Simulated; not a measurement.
# K_B (+1) in a 54-atom cell of BP (F-43m), part 2 of 2

Wanted: the geometry of K_B at charge +1 in BP (F-43m), and the states that it brings. We take a cell of 54 host atoms with 1 B taken out and 1 K put in.

Plane-wave PAW DFT, r2SCAN; relaxation and single points of a defect supercell at fixed charge in a uniform background.

So far: Set-up; Geometry, r2SCAN.

### 2. Geometry, r2SCAN (continued)

Level of this step: plane-wave PAW DFT, r2SCAN; relaxation of all atoms of a defect supercell at fixed charge in a uniform background; PAW set soft_1.

Step by step:

```tsv
step	energy less that of the first step (eV)	largest force component (eV/Å)
1	0.0000	8.7760
2	-7.9700	5.4882
3	-12.1201	2.4011
4	-13.8926	0.7872
5	-14.1013	0.1605
6	-14.1126	0.0506
7	-14.1150	0.0391
8	-14.1178	0.0429
9	-14.1209	0.0685
10	-14.1368	0.1873
11	-14.1535	0.1166
12	-14.1582	0.0404
13	-14.1586	0.0098
```

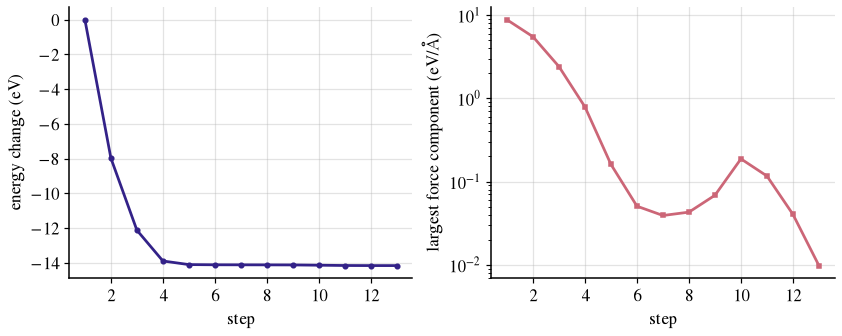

Energy and largest force along the relaxation.

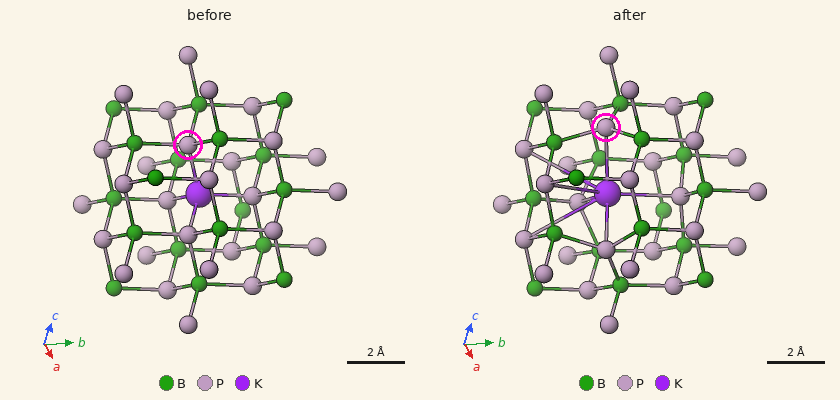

Before and after: the atoms that start within 5 Å of the centre. P24, which moves most, is ringed if it is among them.

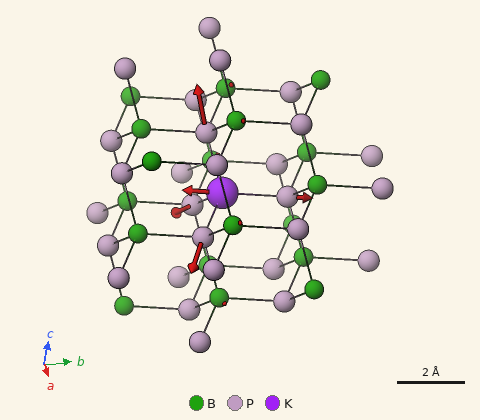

Displacements in the relaxation from the typed sites near the centre, exaggerated, the mean shift taken out; the longest in the cell stands for 0.69 Å.

The atoms that moved most (Å, from the sites as typed, ahead of the random displacement, the mean shift of all atoms taken out):

```tsv
atom	dx	dy	dz	length
P24	0.435	0.378	-0.382	0.691
P40	-0.382	0.378	0.435	0.691
P22	-0.369	-0.424	-0.369	0.673
K47	-0.250	0.273	-0.250	0.447
P28	0.155	-0.159	0.155	0.271
B9	-0.012	-0.054	0.035	0.065
B25	0.035	-0.053	-0.012	0.065
B45	-0.012	-0.035	0.050	0.062
```

The largest force component ends at 0.0098 eV/Å, within the tolerance of 0.02 eV/Å. The energy fell by 14.16 eV, counted from the randomly displaced start.

Neighbours of K47 at the end:

```tsv
atom	distance (Å)
P24	2.539
P40	2.539
P22	2.549
P28	2.682
B37	2.888
B5	2.889
B41	2.904
B43	3.262
B11	3.262
B25	3.278
B9	3.279
B29	3.293
B45	3.294
```

### 3. Single point

This run also reports how far each state near the gap is spread, and the spin density at the nuclei.

File qp1_M3.point/input.yaml:

```yaml
crystal:
  checkpoint: "../qp1_M3.relax.run"
  host: checkpoint
total_charge: 1
basis:
  ecutwfc: 500
  xc_grid: 2
hamiltonian:
  xc: r2scan
  pseudopotentials: { kind: paw, paw: { folder: soft_1 } }
kpoints:
  mp_grid: { grid: [2, 2, 2], shift: [0.5, 0.5, 0.5] }
magnetization:
  spin_polarized: true
  initial_magnetization: 3
  spin_locking: { lock_magnetization: hard }
scf:
  occupations: { method: fixed }
  max_iter: 80
output:
  forces: true
  eigenvalues: true
  charged_corrections:
    epsilon: 9.31
    static_epsilon: 9.42
    defect_position: [0.666667, 0.333333, 0.666667]
  eigenstates: { localisation: true }
  populations: true
  efg: {}
checkpoint:
  read: "../qp1_M3.relax.run"
  write: "../qp1_M3.point.run"
  compress: false
  write_wavefunctions: false
  write_every: 100000
```

Started as:

```
$ dft run input.yaml --threads 4 --pin off --max-ram 7536MiB --backend cpu --events-out ev --progress --plain --runs-dir out
```

Numbers of over 12 decimals in the logs are rounded to 6 here.

Output:

```text
[...]
crystal.checkpoint: the structure is that of <dir>, a `relax` run, at its step 13: its result, under r2scan at a charge of 1 e; 54 atoms read, 0 with a starting moment; crystal.structure_sha256 for this input is
[...]
Crystal: 54 atoms, lattice volume = 630.129 Å³
Basis set: ecut = 500 eV, 16049 PW (Γ), exchange–correlation on 144×144×144 points (8 copies of the dense FFT grid, shifted against one another)
Bands: 166, of which v1, the nominal top of the filled ones, is band 111 counted from 1 (110 counted from 0)
Symmetry: 1 space group operations
[...]
k-points: 4 of 8 (time reversal used)
[...]
Stability of the state it starts from, as read at its close in the collinear treatment: not read, because the mixer in use, unlike msr1, does not test its closes by its own steps (another_mixer); its run was given moments
Starting moments: Σ|m| = 3 μB on 54 of 54 sites; this step starts from the density that it was given
[...]
SCF iter   1: F=—  HF=-26137.186760 eV  |F-HF|=—  |Δ(HF+E_count)|=         —  Δρ=6.12e-7 (↑6.04e-7 ↓6.12e-7)  dr2=5.55e-9  dr2_τ=1.07e-10  dr2_m=1.76e-11  M=3.000 μB ∫|m|=3.148 μB  β_m=1.20  ethr=7.98e-12  ⟨swp⟩=3.5  Hψ=3121  notcnv=0
[...]
SCF iter   2: F=-26137.186760 eV  HF=-26137.186760 eV  |F-HF|=1.17e-9  |Δ(HF+E_count)|=   1.07e-9  Δρ=4.55e-7 (↑4.54e-7 ↓4.55e-7)  dr2=3.09e-9  dr2_τ=6.00e-11  dr2_m=1.61e-12  M=3.000 μB ∫|m|=3.148 μB  ethr=2.51e-12  ⟨swp⟩=2.0  Hψ=2241  notcnv=0
SCF 1 converged in 2 iterations: F = -26137.186760 eV  dr2 = 3.09e-9
[...]
this state was not tested for a lower state beside it, because the mixer in use, unlike msr1, does not test its closes by its own steps (another_mixer; see scf.mixing.algorithm and scf.lower_state_search)
SCF converged after 2 iterations
Magnetization: 3.0000 μB (112.0000 up, 109.0000 down)
Absolute magnetization: 3.1531 μB (∫|ρ↑−ρ↓|, with the PAW one-centre terms)
[...]
Per-site moments (μB) at R_I (Å): [(0.00107319, 0.807089), (0.026261, 0.809305), (0.00143799, 0.806967), [... 51 left out ...]
Free energy (F): -26137.186760 eV
[...]
Internal energy: -26137.186760 eV  (E = F + TS)
E sigma→0 (E₀):  -26137.186760 eV
Fermi energy:    9.927975 (↑ 10.005411, ↓ 9.061086) eV
[...]
--- Forces (eV/Å), atoms counted from 1 ---
  atom   1  B      0.00122780     0.00213894    -0.00013397
  atom   2  P      0.00764196    -0.00862317     0.00626711
  [... 6 atoms left out ...]
  atom   9  B     -0.00138999     0.00092019     0.00058946
  [... 12 atoms left out ...]
  atom  22  P      0.00011129     0.00338652     0.00031674
  [... 1 atom left out ...]
  atom  24  P     -0.00212027     0.00128476    -0.00136514
  [... 3 atoms left out ...]
  atom  28  P      0.00353827    -0.00241579     0.00476649
  [... 6 atoms left out ...]
  atom  35  B      0.00079021     0.00066150    -0.00398292
  [... 4 atoms left out ...]
  atom  40  P     -0.00178886     0.00211668    -0.00171755
  [... 4 atoms left out ...]
  atom  45  B     -0.00152706     0.00106493     0.00321630
  [... 1 atom left out ...]
  atom  47  K     -0.00330342    -0.00028171    -0.00333057
  [... 3 atoms left out ...]
  atom  51  B     -0.00238107     0.00083020     0.00079087
  [... 1 atom left out ...]
  atom  53  B     -0.00040780    -0.00218616    -0.00041729
  [... 1 atom left out ...]
  max |Σ_I F_I| component: 3.57e-3 eV/Å
--- PAW observables at the nuclei: V_zz in 10²¹ V/m², potentials from the cell's mean, atoms counted from 1 ---
  [... 16 lines on atoms farther from the defect left out ...]
  atom   9  B  V_zz =    -0.197452   η = 0.7270   by run symmetry: allowed
            electrostatic potential = -326.148738 V   contact ρ = 485.161422 e/Å³   contact ρ_s (e/Å³): all electrons +0.216897, valence +0.236034
  [... 24 lines on atoms farther from the defect left out ...]
  atom  22  P  V_zz =    +0.467833   η = 0.4893   by run symmetry: allowed
[...]
atom  24  P  V_zz =    +0.420261   η = 0.3449   by run symmetry: allowed
[...]
atom  28  P  V_zz =    -0.975480   η = 0.2518   by run symmetry: allowed
[...]
atom  35  B  V_zz =    +0.053073   η = 0.8967   by run symmetry: allowed
[...]
atom  40  P  V_zz =    +0.419919   η = 0.3516   by run symmetry: allowed
[...]
atom  45  B  V_zz =    -0.205389   η = 0.6839   by run symmetry: allowed
[...]
atom  47  K  V_zz =    -0.959708   η = 0.4440   by run symmetry: allowed
[...]
atom  51  B  V_zz =    +0.053357   η = 0.8928   by run symmetry: allowed
[...]
atom  53  B  V_zz =    +0.087256   η = 0.5092   by run symmetry: allowed
[...]
--- Charged-cell corrections in eV (Makov–Payne, q = +1.000 e, ε = 9.310 of the electrons, 9.420 with the ions) ---
[...]
E_corr1          = +0.260537  (monopole, q²α_M/2εL)
  F Makov-Payne    = n/a  (the rows are of the electrons' constant alone; dft place-levels tells what screens the charge)
[...]
--- Band table (eV; the first three rows and the last of 8) ---
[...]
[... further k-points left out ...]
--- Löwdin populations: 54 sites ---
  site symbol       q [e]    m [muB]
     0      B      3.6324     0.0036
     1      P      4.2342     0.0079
  [... 6 atoms left out ...]
     8      B      3.6608     0.0775
  [... 12 atoms left out ...]
    21      P      4.4941     0.4316
  [... 1 atom left out ...]
    23      P      4.4875     0.4418
  [... 3 atoms left out ...]
    27      P      4.5680     0.4395
  [... 6 atoms left out ...]
    34      B      3.6507     0.0437
  [... 4 atoms left out ...]
    39      P      4.4875     0.4420
  [... 4 atoms left out ...]
    44      B      3.6607     0.0713
  [... 1 atom left out ...]
    46      K      8.1353     0.0341
  [... 3 atoms left out ...]
    50      B      3.6507     0.0437
  [... 1 atom left out ...]
    52      B      3.6506     0.0464
  [... 1 atom left out ...]
  spilling = 0.009180 (of n_electrons = 221.000000)
```

It took 57 s on 4 threads of Arm Neoverse V1, shared host; peak memory 3 GiB.

States next to the filling edge at the first k-point, on the run's own zero (eigenstates.tsv). The participation number counts the atoms that a state is spread over, of 54; bands count from 0.

```tsv
spin	band	energy (eV)	occupation	participation	largest share on	share
down	103	8.138	1.00	43.8	P22	0.05
down	104	8.207	1.00	44.4	B41	0.04
down	105	8.324	1.00	41.7	B11	0.04
down	106	8.501	1.00	18.1	P28	0.14
down	107	8.843	1.00	44.9	B33	0.03
down	108	8.917	1.00	46.7	P48	0.03
down	109	10.157	0.00	13.0	P22	0.24
down	110	10.379	0.00	15.3	P28	0.20
down	111	10.469	0.00	20.5	P40	0.12
down	112	11.381	0.00	50.3	P34	0.03
down	113	11.392	0.00	48.1	P40	0.03
up	106	8.205	1.00	44.3	B43	0.04
up	107	8.687	1.00	41.3	P28	0.06
up	108	8.795	1.00	44.1	P24	0.04
up	109	9.398	1.00	12.9	P22	0.24
up	110	9.722	1.00	18.3	P28	0.18
up	111	9.762	1.00	21.0	P40	0.12
up	112	11.326	0.00	50.5	P34	0.03
up	113	11.335	0.00	48.7	P24	0.03
up	114	11.432	0.00	49.1	P14	0.03
up	115	11.653	0.00	44.4	P48	0.04
up	116	11.694	0.00	42.6	P34	0.04
```

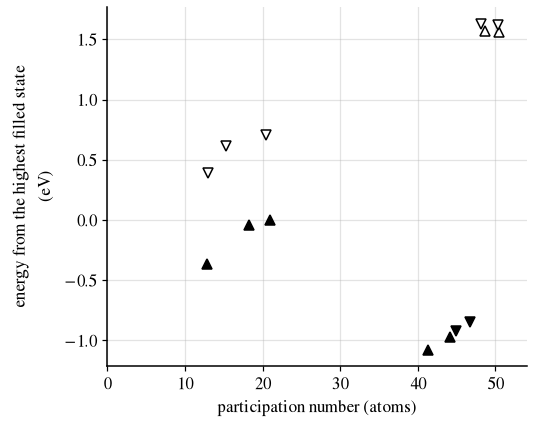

States next to the filling edge at the first k-point: energy against spread. Filled marks are occupied, open marks empty; triangles up and down are the spins.

Under r2SCAN at the first k-point of a 2×2×2 shifted mesh, the highest filled state is spin up, spread over 21 of 54 atoms, and the lowest empty one, 0.39 eV above it, is spin down, spread over 13 of 54 atoms.

Valence electrons by atom (Löwdin), nearest atoms first, with the excess over far atoms of the same element, which can also hold differences between inequivalent host sites (the log counts sites from 0):

```tsv
atom	distance from the centre (Å)	electrons	excess
K47	0.46	8.135	-
P28	2.22	4.568	0.311
P22	2.64	4.494	0.237
P40	2.65	4.488	0.231
P24	2.66	4.487	0.230
B51	3.21	3.651	0.021
B53	3.21	3.651	0.021
B35	3.21	3.651	0.021
```

The largest moments in the atoms' spheres: P40 0.14, P24 0.14, P22 0.13, P28 0.13, K47 0.07, B25 0.04 μB.

Isotropic hyperfine couplings from the contact spin densities (Fermi contact term with core polarisation, no dipolar part), the largest:

```tsv
atom	isotope	distance from the centre (Å)	contact spin density (e/Å³)	A (MHz)
P24	31P	2.66	2.00	178.6
P40	31P	2.65	2.00	178.5
P22	31P	2.64	1.89	169.0
P28	31P	2.22	0.867	77.6
P2	31P	4.94	0.550	49.2
P4	31P	4.94	0.550	49.2
P20	31P	4.94	0.549	49.1
P16	31P	4.91	0.432	38.6
P32	31P	4.91	0.432	38.6
P34	31P	4.92	0.418	37.4
```

From the caveats of place-levels on the r2SCAN run of this state at a 2×2×2 shifted mesh, each cut to its opening words:

- charge +1 (3 μB): it parts from the run at its places by a charge that spreads by about 1.7 Å along one vector (1.4 Å or more is wide), by its potential at epsilon 9.31, taken [...]
- charge +1 (3 μB): its alignment with the host at atomic sites is doubtful: the mean over the far sites moves by -0.1295 eV from their farther parts to their nearer, more than [...]
- charge +1 (3 μB): its moments are held at its close (magnetization.spin_locking), by a field of 0.069 eV a Bohr magneton, and its energy and levels are of the state that this [...]
- charge +1 (3 μB): flagged: stability check not made

### 4. Summary of results

```yaml
charge: +1
total_moment: 3.00 μB, locked in the input
energy_over_the_lowest_state_of_this_charge_uncorrected: 0.26 eV
energy_gained_in_the_first_finished_relaxation_of_this_state_as_set_up: 14.16 eV, from the randomly displaced start
largest_displacement_from_the_ideal_sites: 0.69 Å
neighbours_of_k47: P 2.54, P 2.54, P 2.55, P 2.68, B 2.89, B 2.89, B 2.90 Å
correction_by_place_levels_image_charge_and_alignment_r2scan: 0.39 eV
move_of_k47_off_its_site: 0.45 Å
highest_filled_state_at_the_first_k_point: spin up, spread over 21 of 54 atoms
lowest_empty_state_at_the_first_k_point: 0.39 eV above it, spin down, spread over 13 of 54 atoms
largest_contact_hyperfine_coupling: 179 MHz (31P, P24)
```

What this shows: At charge +1 the cell relaxes by 14.16 eV from its start (a figure that depends in part on that start) in its first finished relaxation; after the last one (r2SCAN) atoms stand up to 0.69 Å from the ideal sites; at the first k-point the highest filled state is spread over 21 of 54 atoms and the lowest empty one lies 0.39 eV above it. place-levels (r2SCAN) holds charge +1 at 1 μB (lowest) and 3 μB (0.29 eV over the lowest), and puts (+1/0) at 0.48 eV above the valence top, with a gap of 1.41 eV. Another run of this charge, with another spin or start, lies 0.26 eV lower under r2SCAN at a 2×2×2 shifted mesh, so this is not the ground state. The energy fell by 14.159 eV from the randomly displaced start; against the sites as typed, P24 ends farthest off, by 0.69 Å, once the mean shift is taken out. Limits: r2SCAN makes the gap too small and tends to spread out bound carriers.

[Logs are printed without paths, hosts, clocks, repeated set-up lines and the standing remarks that a program may print on its own settings, such as how far it seeks lower states.]

[Hosts, paths, dates, database ids (printed as entryN), source tags and the programs' standing remarks are cut or masked in the printed files.]

[A defect's name tells the site on which it was built; relaxed atoms can leave that site.]

[For some hosts the program warned that the k-mesh of the response run may be too coarse for force constants and the static dielectric constant; such warnings are not shown here.]
